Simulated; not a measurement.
# AlN2H (singlet): inputs that go wrong at a displaced geometry (v2)

2 inputs are run for AlN2H (singlet) as typed; the log has to tell whether the result can be used and what must change.

Program: an electronic-structure code, Gaussian basis. Level of theory: the settings change from run to run. These are calculated values, not measurements.

21 further runs of the same task are left out: 1 for a known fault of the program, 9 that didn't finish, 11 set aside as unsound or not needed.

## 1. The system

The geometry is a PBE0/def2-TZVP stationary point (not a proven minimum) with its atoms shifted at random (size 0.100 Å).

4 atoms, charge 0, spin multiplicity 1.

Atoms are counted from 1 here; the program's logs count them from 0.

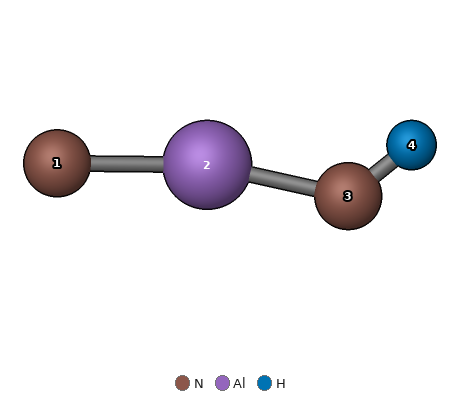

The geometry (nitrogen brown, aluminium purple, hydrogen blue); atoms are numbered from 1 in the order of the file.

## 2. Try 1

File in.yaml:

```yaml
crystal:
  periodic: [false, false, false]
  atoms:
    - {symbol: N, position_ang: [0.101610, -0.030372, 1.792122]}
    - {symbol: Al, position_ang: [-0.063283, 0.085557, 0.024585]}
    - {symbol: N, position_ang: [0.013351, -0.169188, -1.668575]}
    - {symbol: H, position_ang: [0.096484, 0.482891, -2.374971]}
basis:
  gaussian: {orbitals: "6-31G*"}
magnetization: {spin_polarized: false}
correlation: {method: qcisd_t, electrons: all}
accuracy: high
```

Command:

```sh
dft run in.yaml --threads 1 --pin off --events-out ev --progress --plain --max-ram 2393MiB
```

The program printed:

```text
Error: YAML parse error: error: line 11 column 23: unknown variant `qcisd_t`, expected one of mp2, rpa, ccsd, ccsd_t, bccd, bccd_t, ccsdt, ccsdt_q, ccsdt_q_b, ccsdtq, fci, sc_nevpt2, fic_nevpt4_sd, fic_mrcisd_q, fic_mrcisd_q_relaxed
  --> <input>:11:23
   |
 9 |   gaussian: {orbitals: "6-31G*"}
10 | magnetization: {spin_polarized: false}
11 | correlation: {method: qcisd_t, electrons: all}
   |                       ^ unknown variant `qcisd_t`, expected one of mp2, rpa, ccsd, ccsd_t, bccd, bccd_t, ccsdt, ccsdt_q, ccsdt_q_b, ccsdtq, fci, sc_nevpt2, fic_nevpt4_sd, fic_mrcisd_q, fic_mrcisd_q_relaxed
12 | accuracy: high
   |
```

Wall time 0.03 s (1 thread of Arm Neoverse V2, shared host).

**Diagnosis.** The run was refused. The method's name isn't one that the program knows. Fix: name one from the list in the message.

## 3. Try 2

File in.yaml:

```yaml
crystal:
  periodic: [false, false, false]
  atoms:
    - {symbol: N, position_ang: [0.101610, -0.030372, 1.792122]}
    - {symbol: Al, position_ang: [-0.063283, 0.085557, 0.024585]}
    - {symbol: N, position_ang: [0.013351, -0.169188, -1.668575]}
    - {symbol: H, position_ang: [0.096484, 0.482891, -2.374971]}
basis:
  gaussian: {orbitals: STO-3G}
correlation: {active_space: {window: {electrons: 2, orbitals: 2}, states: [{multiplicity: 1, irrep: Sigma, weights: [1]}]}}
```

Launched as before.

The program printed:

```text
Functional definition: HF
  name "HF"
  cite "Fock, Z. Phys. 61, 126 (1930) doi:10.1007/BF01340294"
  parent pbe
  exchange = exact_x
  correlation = 0
338 factors; integrals over basis functions are off by at most 2.6e-8 eV
mean field evaluation 1: about -9433.0518 eV, gradient 3.1e1 eV
mean field evaluation 2: about -9433.0729 eV, gradient 3.1e1 eV
mean field evaluation 4: about -9436.9436 eV, gradient 6.0e0 eV
mean field evaluation 8: about -9437.1808 eV, gradient 1.8e-1 eV
mean field evaluation 16: about -9437.0568 eV, gradient 1.7e0 eV
mean field evaluation 32: about -9421.3255 eV, gradient 1.4e1 eV
mean field evaluation 64: about -9437.1825 eV, gradient 1.6e-6 eV
mean field -9437.18245063 eV, -346.8100583086 hartree, gradient 5.7e-6 eV, S^2 0.000000; 5 other end points of the search recorded, 0 dependent functions left out
reference -9437.18245063 eV, -346.8100583086 hartree; 14, 14 occupied and 6, 6 virtual orbitals, 338 factors
Error: the irrep Sigma is not accepted for these orbitals, which take A, or 1 to 1
```

Wall time 0.18 s (1 thread of Arm Neoverse V2, shared host).

What is wrong: The run stopped with an error. The symmetry label isn't in the molecule's group. Cure: name an irrep that the log lists.

## 4. Summary

```
try               level                ended                                               cause    time
  1    'qcisd_t'/6-31G*              refused  the method's name isn't one that the program knows  0.03 s
  2  CASSCF(2,2)/STO-3G  stopped by an error    the symmetry label isn't in the molecule's group  0.18 s
```

1 refused, 1 stopped by an error.
